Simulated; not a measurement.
# Bilayer InSe in a field along the normal: induced dipole (PBEsol)

A gate puts a field across bilayer InSe. How large is the induced dipole, and what happens to the gap?

All values are computed: unnamed code, PBEsol, plane waves, no spin–orbit coupling; sawtooth field with a dipole correction, atoms held at their zero-field places, cell area 13.86 Å². The field is the one in the vacuum. Energy changes count from the zero-field run.

| field (V/Å) | dipole (e·Å) | energy change (meV) | gap on the path (eV) |
| --- | --- | --- | --- |
| 0.05 | 0.056 | -1.4 | 0.95 |
| 0.1 | 0.111 | -5.6 | 0.94 |
| 0.2 | 0.222 | -22.2 | 0.93 |
| 0.3 | ? | ? | ? |
| 0.4 | 0.444 | -88.8 | 0.89 |

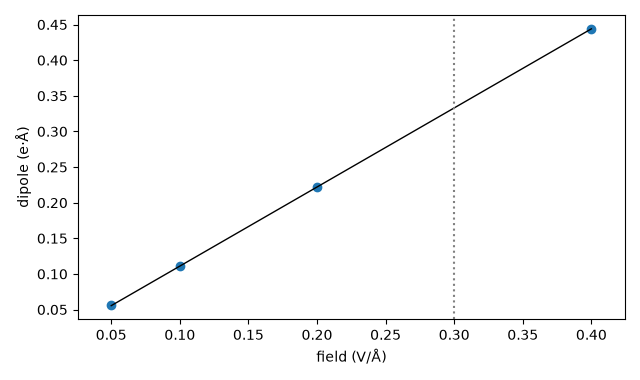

The shown rows (points), the fit (line) and the place of the withheld row (dotted).

**Fit.** A least-squares line through the shown values, as rounded, is dipole = 0.000 + 1.11 × field (V/Å); it misses them by 0.000 e·Å at most. The fit misses the rows by 0.000 e·Å on average, and their plain mean by 0.125 e·Å, so the fit does better. The slope is the electronic polarisability of the cell, α = 1.11 e·Å²/V. It also sets the energy, −αF²/2 for a sheet without a dipole of its own: -88.8 meV at 0.4 V/Å. From the weakest to the strongest field the gap on the path changes by -0.06 eV, since the field shifts the levels of one sheet against the other.

**The withheld row.** The prediction is 0.000 + 1.11 × (0.3) = 0.333 e·Å. The run gave dipole 0.333 e·Å, energy change -49.9 meV, gap on the path 0.91 eV. The miss in dipole is +0.000 e·Å, within the scatter of the fitted rows. The mean of the shown rows would have missed by +0.125 e·Å.

Ions don't move, so the lattice part of the screening is missing; semilocal functionals overestimate polarisabilities somewhat.

Wall times in the study that this comes from, which may hold more runs than are used here (InSe, 8 atoms, k-mesh 6×6×1, cutoff 420 eV), all on 4 threads of Arm Neoverse V1, shared host:

| run | level | runs | wall time |
| --- | --- | --- | --- |
| relaxation of atoms | PBEsol+D3(BJ) | 1 | 31 s |
| SCF, states at listed k-points and DOS | PBEsol | 1 | 54 s |
| SCF and bands | PBEsol | 5 | 52 to 56 s each |
